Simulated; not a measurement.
# ε₂ of AgBr: PBEsol, PBE and r²SCAN compared

AgBr (space group Fm3̄m, No. 225); a = 5.740 Å. The same cell was run with PBEsol, PBE and r²SCAN on 10 × 10 × 10 k-points with the bands interpolated in between, for independent particles. The plot shows ε₂.

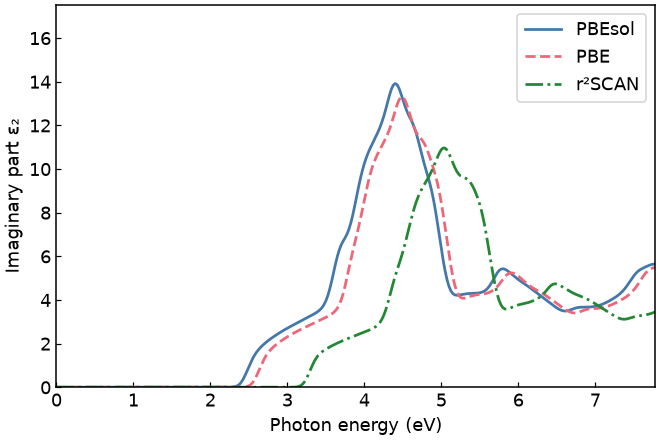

| functional | smallest vertical gap (eV) | ε∞ | one peak of ε₂ (eV) |
| --- | --- | --- | --- |
| PBEsol | 2.45 | 6.71 | 4.4 |
| PBE | 2.61 | 6.41 | 4.5 |
| r²SCAN | 3.29 | 5.45 | 5.0 |

r²SCAN opens the widest vertical gap, 3.29 eV, 0.84 eV more than PBEsol, and has the lowest ε∞. The attraction between electron and hole is left out; it would move strength to lower energies. Local fields are left out. With PBEsol the smallest gap of all, 0.50 eV, is indirect; the weak absorption that sets in there needs phonons and is missing here. All of these functionals as a rule give too small a gap.

Values given without a source come from calculations.

Run times and hardware (SCF, optical response and bands, AgBr, 2 atoms, k-mesh 7×7×7, dense mesh 10×10×10), all on 4 threads of Arm Neoverse V1, shared host:

| level | cutoff | wall time |
| --- | --- | --- |
| PBEsol | 420 eV | 8.2 s |
| r2SCAN | 500 eV | 14 s |
| PBE | 420 eV | 8.1 s |
